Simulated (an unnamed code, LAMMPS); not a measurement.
# Liquid Al2O3 at 3000 K (125 atoms): cheaper and dearer calculations compared

One fixed geometry of liquid Al2O3 at 3000 K (125 atoms) is solved on a ladder of settings. A setting counts as converged where the r.m.s. difference of forces stays under 1 % of the r.m.s. force.

Program: the unnamed code. Level of theory: Kohn-Sham DFT, PBE, PAW (set soft_2), plane waves. Results are calculated unless marked as measured.

### Step 1. Starting point

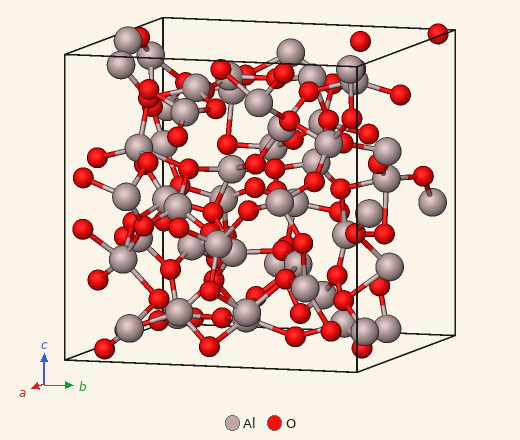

The cell as given, slightly off an axis (aluminium light grey, oxygen red). Bonds to atoms that aren't drawn are left out. Some periodic images of atoms are drawn too.

The cell holds 125 atoms: 50 Al and 75 O. Cell: a = 11.504 Å, b = 11.504 Å, c = 11.504 Å, α = 90.0°, β = 90.0°, γ = 90.0°. 125 atoms (50 Al, 75 O) placed at random at 2.78 g/cm³, melted at 4500 K for 20 ps at fixed volume with the Morse and Coulomb pair potential with partial charges (Pedone, Malavasi, Menziani, Cormack and Segre, J. Phys. Chem. B 110, 11780 (2006)). Snapshot at the end of a hold of 20 ps at 3000 K and fixed volume.

Before any run, some limits are plain. The starting topology of bonds comes from the classical model, and needn't be the one that DFT or experiment would give. Sampling is at Γ alone, for a cell whose shortest periodic width is 12 Å.

### Step 2. The classical run that made the cell

A classical potential makes the cell.

This step: classical MD, Morse and Coulomb pair potential with partial charges (Pedone, Malavasi, Menziani, Cormack and Segre, J. Phys. Chem. B 110, 11780 (2006)) (LAMMPS 22 Jul 2025 - Update 4).

Input file in.lmp:

```
# melt-quench of Al50O75
units metal
atom_style charge
boundary p p p
region box block 0 11.5042 0 11.5042 0 11.5042
create_box 2 box
mass 1 26.9815   # Al
mass 2 15.9990   # O
create_atoms 1 random 50 521 NULL overlap 1.5 maxtry 2000
create_atoms 2 random 75 528 NULL overlap 1.5 maxtry 2000
pair_style hybrid/overlay pedone 5.5 coul/long 8.0
pair_coeff * * coul/long
pair_coeff 1 2 pedone 0.361581 1.900442 2.164818 0.9   # Al-O
pair_coeff 2 2 pedone 0.042395 1.379316 3.618701 22   # O-O
set type 1 charge 1.8
set type 2 charge -1.2
kspace_style pppm 1.0e-4
neigh_modify delay 0 every 1 check yes
thermo_style custom step time temp pe press density
thermo_modify norm yes
timestep 0.002
thermo 100
min_style cg
minimize 1e-4 1e-4 200 2000
reset_timestep 0
velocity all create 4500 522 mom yes dist gaussian
fix lim all nve/limit 0.05
fix lan all langevin 4500 4500 0.2 523 zero yes
thermo 500
run 1000 post no
unfix lim
unfix lan
thermo 1666
fix md all nvt temp 4500 4500 0.2
run 10000 post no
unfix md
thermo 1666
fix md all nvt temp 4500 3000 0.2
run 5000 post no
unfix md
compute msd all msd com yes
thermo 2500
fix md all nvt temp 3000 3000 0.2
run 10000 post no
print "== T3000: mean square displacement over the hold $(c_msd[4]:%.2f) A^2"
unfix md
uncompute msd
write_dump all custom T3000.dump id type xs ys zs modify sort id
```

On the command line:

```bash
$ lmp -in in.lmp -log none -nocite
```

Numbers of over 12 decimals in the logs are rounded to 6 here.

The log of the run:

```text
LAMMPS (22 Jul 2025 - Update 4)
Created orthogonal box = (0 0 0) to (11.5042 11.5042 11.5042)
Created 50 atoms
Created 75 atoms
PPPM initialization ...
  G vector (1/distance) = 0.37727108
  grid = 12 12 12
  estimated relative force accuracy = 6.8064845e-05
   Step          Time           Temp          PotEng         Press         Density
         0   0              0             -1.6153858      619166.26      2.7800309
        77   0.154          0             -13.392834     -66613.874      2.7800309
77 steps with 125 atoms
Minimization stats:
  Stopping criterion = energy tolerance
  Energy initial, next-to-last, final =
     -1.61538579816619  -13.3917275305446  -13.3928335230634
  Force two-norm initial, final = 346.32376 1.9086826
  Iterations, force evaluations = 77 103
   Step          Time           Temp          PotEng         Press         Density
[... 8 lines left out ...]
      4998   9.996          4536.1825     -12.678673     -27791.931      2.7800309
      6664   13.328         4611.22       -12.778305     -18363.772      2.7800309
      8330   16.66          4712.7688     -12.805614      22873.712      2.7800309
      9996   19.992         4530.7133     -12.725378     -55178.52       2.7800309
[... 1 line left out ...]
10000 steps with 125 atoms
   Step          Time           Temp          PotEng         Press         Density
[... 5 lines left out ...]
5000 steps with 125 atoms
   Step          Time           Temp          PotEng         Press         Density
[... 2 lines left out ...]
     20000   40             2810.8429     -12.95544      -31927.07       2.7800309
     22500   45             3144.6636     -12.969853     -38477.948      2.7800309
     25000   50             3399.2607     -12.984542     -56201.723      2.7800309
     26000   52             2841.8266     -12.910899     -15580.287      2.7800309
10000 steps with 125 atoms
== T3000: mean square displacement over the hold 81.29 A^2
```

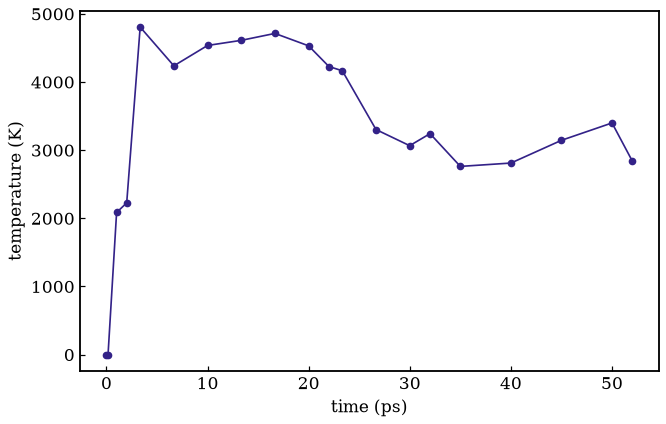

Temperature against time.

### Step 3. Plane-wave single point

This run is the reference for what follows, at a cutoff of 420 eV.

Input file input.yaml:

```yaml
crystal:
  lattice:
    - [11.5042, 0.0, 0.0]
    - [0.0, 11.5042, 0.0]
    - [0.0, 0.0, 11.5042]
  atoms:
    - { symbol: Al, position: [0.65314, 0.68192, 0.29885] }
    - { symbol: Al, position: [0.29172, 0.14787, 0.0689] }
    - { symbol: Al, position: [0.56479, 0.24481, 0.11391] }
    - { symbol: Al, position: [0.3264, 0.33653, 0.8605] }
    - { symbol: Al, position: [0.32333, 0.02505, 0.31852] }
    - { symbol: Al, position: [0.56026, 0.95582, 0.6681] }
    - { symbol: Al, position: [0.11434, 0.47586, 0.91781] }
    - { symbol: Al, position: [0.5233, 0.18764, 0.47486] }
    - { symbol: Al, position: [0.26853, 0.71807, 0.35121] }
    - { symbol: Al, position: [0.19734, 0.5168, 0.43873] }
    - { symbol: Al, position: [0.70446, 0.15392, 0.66443] }
    - { symbol: Al, position: [0.04536, 0.93824, 0.43875] }
    - { symbol: Al, position: [0.74004, 0.10474, 0.93837] }
    - { symbol: Al, position: [0.71468, 0.9309, 0.09532] }
    - { symbol: Al, position: [0.79903, 0.83618, 0.71672] }
    - { symbol: Al, position: [0.7435, 0.30037, 0.48188] }
    - { symbol: Al, position: [0.3755, 0.63691, 0.87434] }
    - { symbol: Al, position: [0.37701, 0.74749, 0.07491] }
    - { symbol: Al, position: [0.07982, 0.4217, 0.22274] }
    - { symbol: Al, position: [0.18982, 0.02194, 0.8991] }
    - { symbol: Al, position: [0.44512, 0.43453, 0.08796] }
    - { symbol: Al, position: [0.46097, 0.03497, 0.98128] }
    - { symbol: Al, position: [0.55288, 0.84038, 0.89336] }
    - { symbol: Al, position: [0.23017, 0.28465, 0.44563] }
    - { symbol: Al, position: [0.18837, 0.61031, 0.13941] }
    - { symbol: Al, position: [0.01331, 0.0179, 0.71035] }
    - { symbol: Al, position: [0.18914, 0.61058, 0.70269] }
    - { symbol: Al, position: [0.9497, 0.19376, 0.53548] }
    - { symbol: Al, position: [0.04784, 0.39386, 0.59794] }
    - { symbol: Al, position: [0.79056, 0.12901, 0.30918] }
    - { symbol: Al, position: [0.59425, 0.9755, 0.29512] }
    - { symbol: Al, position: [0.53247, 0.41478, 0.58466] }
    [... 87 atom lines left out ...]
    - { symbol: O, position: [0.85147, 0.22006, 0.42916] }
    - { symbol: O, position: [0.9932, 0.38366, 0.74502] }
    - { symbol: O, position: [0.7958, 0.70024, 0.78579] }
    - { symbol: O, position: [0.24424, 0.75817, 0.98209] }
    - { symbol: O, position: [0.69987, 0.55409, 0.19427] }
    - { symbol: O, position: [0.82438, 0.69666, 0.27146] }
kpoints:
  mp_grid: { grid: [1, 1, 1] }
hamiltonian:
  xc: pbe
scf:
  occupations: { method: fermi_dirac, width: 0.05 }
output:
  forces: true
  stress: true
  populations: true
  dos:
    method: { smearing: { sigma: 0.1 } }
    de: 0.1
    projected: { site_lists: { Al: [Al], O: [O] } }
  eigenvalues: true
  write_density: true
  write_potential: true
  volumetric_format: npy
  elf: true
```

On the command line:

```bash
$ dft run input.yaml --threads 8 --pin off --max-ram 15872MiB --backend cpu --events-out ev --progress --plain --runs-dir out
```

The log of the run:

```text
Engine: dft, aarch64-unknown-linux-gnu
Pseudopotentials: kind: paw
Pseudopotential: Al, paw, valence charge 3, recommended cutoff 420 eV (normal), Al.paw
Pseudopotential: O, paw, valence charge 6, recommended cutoff 420 eV (normal), O.paw
[... 5 lines on functional and potentials left out ...]
Crystal: 125 atoms, lattice volume = 1522.542 Å³
Basis set: ecut = 420 eV, 29711 PW (Γ), exchange–correlation on 160×160×160 points (8 copies of the dense FFT grid, shifted against one another)
Bands: 425, of which v1, the nominal top of the filled ones, is band 300 counted from 1 (299 counted from 0)
Symmetry: 1 space group operations
Space group: P1 (ITA 1), of the structure as read, at distance tolerance 1.2e-4 Å
k-points: 1
[... 5 lines on functional and potentials left out ...]
Initial density: superposition of atomic densities (neutral atoms: chi_scale 0, normalization atom), corrected by the library's trained network
Initial wavefunctions: pseudopotential atomic-orbital guess
Functional: x = pbe(κ = 0.804, μ = 0.219515), c = pbe(β = 0.066725)
SCF iter   1: F=—  HF=-69516.590329 eV  |F-HF|=—  |Δ(HF+E_count)|=         —  Δρ=4.74e-3  dr2=5.60e-1  ethr=1.77e-3  ⟨swp⟩=6.0  Hψ=1907  notcnv=0  defer=43
preconditioner: auto → Resta (q_TF=auto, 2.336 Å⁻¹)  ε∞=3.7  [insulator: Δε(μ)=0.844 eV  Ē_g=14.073 eV  σ=0.050 eV  W_gap=1.00  n_scr=340 (ndim 8)  ℏωp=23.3 eV  f_vac=0.054  D(μ)=0.02/eV (n_scr^D=0)  ε∞_Penn≈3.7]
SCF iter   2: F=—  HF=-69516.503584 eV  |F-HF|=—  |Δ(HF+E_count)|=   8.67e-2  Δρ=2.74e-3  dr2=1.22e-1  ethr=9.33e-5  ⟨swp⟩=3.0  Hψ=753  notcnv=0  defer=120
SCF iter   3: F=—  HF=-69516.493910 eV  |F-HF|=—  |Δ(HF+E_count)|=   9.67e-3  Δρ=1.24e-3  dr2=4.65e-2  ethr=2.04e-5  ⟨swp⟩=2.0  Hψ=558  notcnv=0  defer=120
SCF iter   4: F=—  HF=-69516.491985 eV  |F-HF|=—  |Δ(HF+E_count)|=   1.93e-3  Δρ=8.27e-4  dr2=1.10e-2  ethr=7.74e-6  ⟨swp⟩=2.0  Hψ=535  notcnv=0  defer=120
SCF iter   5: F=—  HF=-69516.490996 eV  |F-HF|=—  |Δ(HF+E_count)|=   9.89e-4  Δρ=3.34e-4  dr2=1.89e-3  ethr=1.84e-6  ⟨swp⟩=2.0  Hψ=726  notcnv=0  defer=115
SCF iter   6: F=—  HF=-69516.491357 eV  |F-HF|=—  |Δ(HF+E_count)|=   3.61e-4  Δρ=2.13e-4  dr2=6.69e-4  ethr=3.14e-7  ⟨swp⟩=2.0  Hψ=549  notcnv=0  defer=115
SCF iter   7: F=—  HF=-69516.491358 eV  |F-HF|=—  |Δ(HF+E_count)|=   1.08e-6  Δρ=4.83e-5  dr2=4.33e-5  ethr=1.11e-7  ⟨swp⟩=2.0  Hψ=543  notcnv=0  defer=115
SCF iter   8: F=—  HF=-69516.491292 eV  |F-HF|=—  |Δ(HF+E_count)|=   6.56e-5  Δρ=4.04e-5  dr2=2.49e-5  ethr=7.21e-9  ⟨swp⟩=2.0  Hψ=611  notcnv=0  defer=115
SCF iter   9: F=—  HF=-69516.491298 eV  |F-HF|=—  |Δ(HF+E_count)|=   5.33e-6  Δρ=1.25e-5  dr2=2.71e-6  ethr=4.15e-9  ⟨swp⟩=2.0  Hψ=558  notcnv=0  defer=115
SCF iter  10: F=—  HF=-69516.491299 eV  |F-HF|=—  |Δ(HF+E_count)|=   1.64e-6  Δρ=8.25e-6  dr2=9.99e-7  ethr=4.52e-10  ⟨swp⟩=2.0  Hψ=600  notcnv=0  defer=115
SCF iter  11: F=—  HF=-69516.491300 eV  |F-HF|=—  |Δ(HF+E_count)|=   1.98e-7  Δρ=3.10e-6  dr2=1.51e-7  ethr=1.67e-10  ⟨swp⟩=2.0  Hψ=544  notcnv=0  defer=115
SCF iter  12: F=-69516.491300 eV  HF=-69516.491300 eV  |F-HF|=3.67e-9  |Δ(HF+E_count)|=   1.18e-7  Δρ=1.56e-6  dr2=3.81e-8  ethr=1.67e-11  ⟨swp⟩=19.0  Hψ=3462  notcnv=0
SCF 1 converged in 12 iterations: F = -69516.491300 eV  dr2 = 3.81e-8
  greatest PAW one-centre occupation: 0.876 electrons in one spin orbital (limit 2), on the O atom at site 96 (counted from 0), in its partial waves of l = 0
SCF converged after 12 iterations
Free energy (F): -69516.491300 eV
Harris-Foulkes:  -69516.491300 eV  (|F-HF|=3.67e-9)
Internal energy: -69516.486802 eV  (E = F + TS)
E sigma→0 (E₀):  -69516.489051 eV
Entropy (-TS):   -0.004497 eV (-0.036 meV/atom)
Fermi energy:    5.779939 eV
--- Per-component energies (eV) ---
  E_band       = -1396.671472
  E_kinetic    = 14597.480378
  E_local      = -36135.304854  (includes V_loc(G=0)·N_el)
  E_nonlocal   = 4110.101164
  E_hartree    = 13770.299108
  E_xc         = -7585.366838
  E_vxc        = -8591.738870  (∫ρ·V_xc dr)
  E_paw        = -35275.614708  (= ΣΔE_a)
  E_vpaw       = -2917.980010  (= ΣTr[D̂ρ^β])
  E_aug_tail   = 0.187593  (compensation charges beyond the density's cutoff)
  E_ewald      = -22998.268645
  E_smearing   = -0.004497  (= −TS)
  E_closure    = -0.000000  (closes the sum)
  Σ components = -69516.491300   (vs F -69516.491300, Δ=0.00e0)
--- Forces (eV/Å), atoms counted from 1 ---
  atom   1  Al     1.20450486     1.40647854    -3.21359904
  atom   2  Al    -1.17241747     2.96667590     0.34773179
  atom   3  Al     1.33362558    -3.41711754     0.10924181
  atom   4  Al    -2.77978069     3.88170029     3.38344612
  atom   5  Al    -0.25521254    -2.53431075     1.64931876
  atom   6  Al    -8.16073292    -1.48348812     0.29034128
  atom   7  Al    -0.65698297     1.60572911    -1.65694130
  atom   8  Al     1.58020381    -0.34818588    -2.24881344
  atom   9  Al     0.58282708     4.22922690     6.04318122
  atom  10  Al    -1.85385688     1.21335325     1.13830788
  atom  11  Al    -1.75280884     1.18035905     1.17900892
  atom  12  Al     2.16148943     7.19811091     1.55297469
  atom  13  Al    -2.12677937    -0.18719593     0.25100624
  atom  14  Al    -0.19389941    -0.15823649     3.53160139
[...]
atom 124  O     -0.51187935    -1.29171795     0.04420363
  atom 125  O      1.96010513    -0.26674386    -0.34001832
  max |Σ_I F_I| component: 1.74e-4 eV/Å
--- Stress (GPa, compression-positive) ---
        7.172986       1.740566       2.663385
        1.740566       7.290397      -0.409663
        2.663392      -0.409659       9.385655
  P = ⅓ Tr σ = 7.9497 GPa (79.497 kbar)
--- Band table (eV) ---
  k-point 0: bands = ["-16.0494", "-15.7377", "-15.3468", "-15.3163", [... 409 levels ...], "14.3955", "14.4140", "14.4216", "14.4905", "14.5259", "14.6322", "14.6603", "14.6825", "14.7579", "14.7786", "14.8241", "14.8557"]
--- Löwdin populations: 125 sites ---
  site symbol       q [e]
     0     Al      1.6737
     1     Al      1.6912
     2     Al      1.6613
[...]
124      O      6.7755
  spilling = 0.009026 (of n_electrons = 600.000000)
```

Elapsed: 18 s, on 8 threads of Arm Neoverse V2, shared host; peak memory 2 GiB.

Numbers from this run:

| Property | Result |
| --- | --- |
| free energy | -69516.4913 eV |
| free energy per atom | -556.1319 eV/atom |
| SCF cycles | 12 |
| pressure | 7.95 GPa |
| r.m.s. force component | 2.953 eV/Å |
| longest force | 13.82 eV/Å |
| Fermi energy | 5.78 eV |
| gap (highest filled to lowest empty level) | 0.5735 eV |
| spilling of the projection | 0.009026 |

The r.m.s. force component of 3.0 eV/Å and the pressure of 7.9 GPa set the scale for the differences below.

### Step 4. Cutoff 600 eV

A higher cutoff tests whether the basis of the reference is converged. It goes from 420 to 600 eV.

input.yaml, the sections that differ from step 3:

```yaml
output:
  forces: true
  stress: true
  populations: true
  dos:
    method: { smearing: { sigma: 0.15 } }
    de: 0.1
    projected: { site_lists: { Al: [Al], O: [O] } }
  eigenvalues: true
basis:
  ecutwfc: "600 eV"
# crystal, kpoints, hamiltonian, scf: as in step 3
```

The log of the run:

```text
[...]
Crystal: 125 atoms, lattice volume = 1522.542 Å³
Basis set: ecut = 600 eV, 50685 PW (Γ), exchange–correlation on 192×192×192 points (8 copies of the dense FFT grid, shifted against one another)
Bands: 425, of which v1, the nominal top of the filled ones, is band 300 counted from 1 (299 counted from 0)
Symmetry: 1 space group operations
[...]
k-points: 1
[...]
SCF iter   1: F=—  HF=-69517.056076 eV  |F-HF|=—  |Δ(HF+E_count)|=         —  Δρ=4.82e-3  dr2=5.63e-1  ethr=1.77e-3  ⟨swp⟩=6.0  Hψ=1907  notcnv=0  defer=46
[...]
SCF iter  11: F=—  HF=-69516.950925 eV  |F-HF|=—  |Δ(HF+E_count)|=   2.02e-7  Δρ=3.05e-6  dr2=1.47e-7  ethr=1.67e-10  ⟨swp⟩=2.0  Hψ=544  notcnv=0  defer=115
SCF iter  12: F=-69516.950925 eV  HF=-69516.950925 eV  |F-HF|=2.79e-9  |Δ(HF+E_count)|=   1.35e-7  Δρ=1.71e-6  dr2=4.43e-8  ethr=1.67e-11  ⟨swp⟩=15.0  Hψ=2361  notcnv=0
SCF 1 converged in 12 iterations: F = -69516.950925 eV  dr2 = 4.43e-8
[...]
SCF converged after 12 iterations
Free energy (F): -69516.950925 eV
[...]
Internal energy: -69516.946455 eV  (E = F + TS)
E sigma→0 (E₀):  -69516.948690 eV
Entropy (-TS):   -0.004470 eV (-0.036 meV/atom)
Fermi energy:    5.780274 eV
[...]
Σ components = -69516.950925   (vs F -69516.950925, Δ=0.00e0)
--- Forces (eV/Å), atoms counted from 1 ---
  atom   1  Al     1.20502922     1.40622360    -3.21346459
  atom   2  Al    -1.17210861     2.96668790     0.34673057
  atom   3  Al     1.33342111    -3.41783512     0.10967362
  atom   4  Al    -2.77943541     3.88182199     3.38412092
[...]
atom 125  O      1.96061673    -0.26607507    -0.33950255
  max |Σ_I F_I| component: 9.06e-5 eV/Å
--- Stress (GPa, compression-positive) ---
        7.187641       1.741364       2.663472
        1.741363       7.302086      -0.408753
        2.663479      -0.408749       9.396004
  P = ⅓ Tr σ = 7.9619 GPa (79.619 kbar)
--- Band table (eV) ---
[...]
--- Löwdin populations: 125 sites ---
  site symbol       q [e]
     0     Al      1.6744
     1     Al      1.6919
     2     Al      1.6620
[...]
124      O      6.7747
  spilling = 0.009074 (of n_electrons = 600.000000)
```

Elapsed: 27 s, on 8 threads; peak memory 3.2 GiB; 3.4 min of CPU time.

Forces differ from the reference by 0.85 meV/Å r.m.s., 0.029 % of their size, well within a tolerance of 1 %; the energy by -3.7 meV/atom. It took 27 s and 12 cycles; the reference's time can't be set against it, since the two runs asked for unlike analyses.

### Step 5. Dispersion D3(BJ)

Semilocal functionals miss long-range dispersion, so a term for it is added. Such a term doesn't depend on the density, so the levels stay.

This step: Kohn-Sham DFT, PBE+D3(BJ), PAW (set soft_2), plane waves (unnamed code).

input.yaml, the sections that differ from step 4:

```yaml
hamiltonian:
  xc: pbe
  dispersion: d3bj
output:
  forces: true
  stress: true
  populations: intrinsic
  dos:
    method: { smearing: { sigma: 0.08 } }
    de: 0.1
    projected: { site_lists: { Al: [Al], O: [O] } }
  eigenvalues: true
# crystal, kpoints, scf: as in step 4
# basis: removed
```

The log of the run:

```text
[...]
Crystal: 125 atoms, lattice volume = 1522.542 Å³
Basis set: ecut = 420 eV, 29711 PW (Γ), exchange–correlation on 160×160×160 points (8 copies of the dense FFT grid, shifted against one another)
Bands: 425, of which v1, the nominal top of the filled ones, is band 300 counted from 1 (299 counted from 0)
Symmetry: 1 space group operations
[...]
k-points: 1
[...]
SCF iter   1: F=—  HF=-69537.099978 eV  |F-HF|=—  |Δ(HF+E_count)|=         —  Δρ=4.74e-3  dr2=5.60e-1  ethr=1.77e-3  ⟨swp⟩=6.0  Hψ=1907  notcnv=0  defer=43
[...]
SCF iter  11: F=—  HF=-69537.000948 eV  |F-HF|=—  |Δ(HF+E_count)|=   1.98e-7  Δρ=3.10e-6  dr2=1.51e-7  ethr=1.67e-10  ⟨swp⟩=2.0  Hψ=544  notcnv=0  defer=115
SCF iter  12: F=-69537.000949 eV  HF=-69537.000949 eV  |F-HF|=3.80e-9  |Δ(HF+E_count)|=   1.18e-7  Δρ=1.56e-6  dr2=3.80e-8  ethr=1.67e-11  ⟨swp⟩=15.0  Hψ=2210  notcnv=0
SCF 1 converged in 12 iterations: F = -69537.000949 eV  dr2 = 3.80e-8
[...]
SCF converged after 12 iterations
Free energy (F): -69537.000949 eV
[...]
Internal energy: -69536.996451 eV  (E = F + TS)
E sigma→0 (E₀):  -69536.998700 eV
Entropy (-TS):   -0.004497 eV (-0.036 meV/atom)
Fermi energy:    5.779939 eV
[...]
Σ components = -69537.000949   (vs F -69537.000949, Δ=0.00e0)
--- Forces (eV/Å), atoms counted from 1 ---
  atom   1  Al     1.19985276     1.41898959    -3.19836532
  atom   2  Al    -1.17647659     2.96824212     0.34601093
  atom   3  Al     1.33993551    -3.43803275     0.12187036
  atom   4  Al    -2.78942688     3.87524401     3.36613949
[...]
atom 125  O      1.97058966    -0.25696076    -0.33564594
  max |Σ_I F_I| component: 1.81e-4 eV/Å
--- Stress (GPa, compression-positive) ---
        4.948878       1.744432       2.662329
        1.744431       5.055462      -0.411177
        2.662336      -0.411173       7.141779
  P = ⅓ Tr σ = 5.7154 GPa (57.154 kbar)
--- Band table (eV) ---
[...]
--- intrinsic populations: 125 sites ---
  site symbol       q [e]
     0     Al      1.6840
     1     Al      1.6998
     2     Al      1.6706
[...]
124      O      6.8392
  spilling = 0.000000 (of n_electrons = 600.000000)
```

Wall time 17 s (8 threads); peak memory 2 GiB; 2.1 min of CPU time.

Forces differ from the reference by 6.8 meV/Å r.m.s., 0.23 % of their size; the pressure by -2.2 GPa.

(Part 1 of 3 ends here.)

[Logs are printed without paths, hosts, clocks, repeated set-up lines and the standing remarks that a program may print on its own settings, such as how far it seeks lower states.]

[Hosts, paths, dates, database ids (printed as entryN), source tags and the programs' standing remarks are cut or masked in the printed files.]
